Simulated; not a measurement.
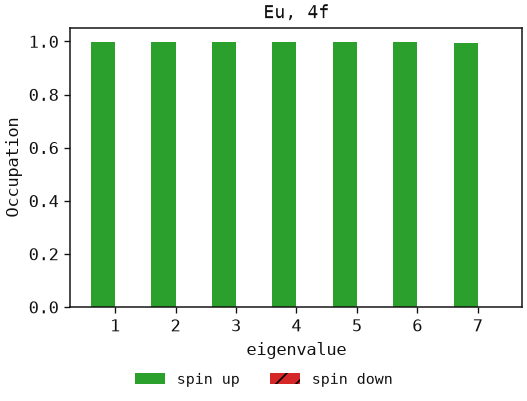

Eigenvalues of the local occupation matrix of the f shell (Löwdin-orthogonalised atomic projectors).

System: LiEu3, space group I4/mmm (No. 139), 4 atoms in the cell, LiEu3 type.

```cif
data_structure
_symmetry_space_group_name_H-M 'I4/mmm'
_symmetry_Int_Tables_number 139
_cell_length_a 5.2003
_cell_length_b 5.2003
_cell_length_c 11.4578
_cell_angle_alpha 90.000
_cell_angle_beta 90.000
_cell_angle_gamma 90.000
_cell_volume 309.85
loop_
_atom_site_label
_atom_site_type_symbol
_atom_site_symmetry_multiplicity
_atom_site_Wyckoff_symbol
_atom_site_fract_x
_atom_site_fract_y
_atom_site_fract_z
_atom_site_occupancy
Eu1 Eu 4 d 0.00000 0.50000 0.25000 1
Eu2 Eu 2 b 0.50000 0.50000 0.00000 1
Li1 Li 2 a 0.00000 0.00000 0.00000 1
```

Level of theory: DFT LDA+U, scalar-relativistic, plane waves, PAW, Ueff = 7 eV on Eu f, spin-polarised, 8×8×8 k mesh, Gaussian smearing of 0.05 eV.

How many states of the shell are filled, counting eigenvalues over 0.6?

Answer. Counting eigenvalues over 0.6 as filled, Eu has 7 filled f states (f⁷), 7 up and 0 down; the eigenvalues sum to 7.0.

Spin-orbit coupling is left out, which matters for Eu. Open shells can settle in several states, and this one need not be the lowest.

Cost: the LDA+U single point behind this (4 atoms in its input) took 23 s of wall time on 4 threads of Arm Neoverse V2, with a peak memory of 1.1 GiB. The command was `dft run input.yaml --threads 4 --pin off --max-ram 9216MiB --backend cpu --events-out ev --progress --plain --runs-dir out`. The host was shared, and the program was a development build.
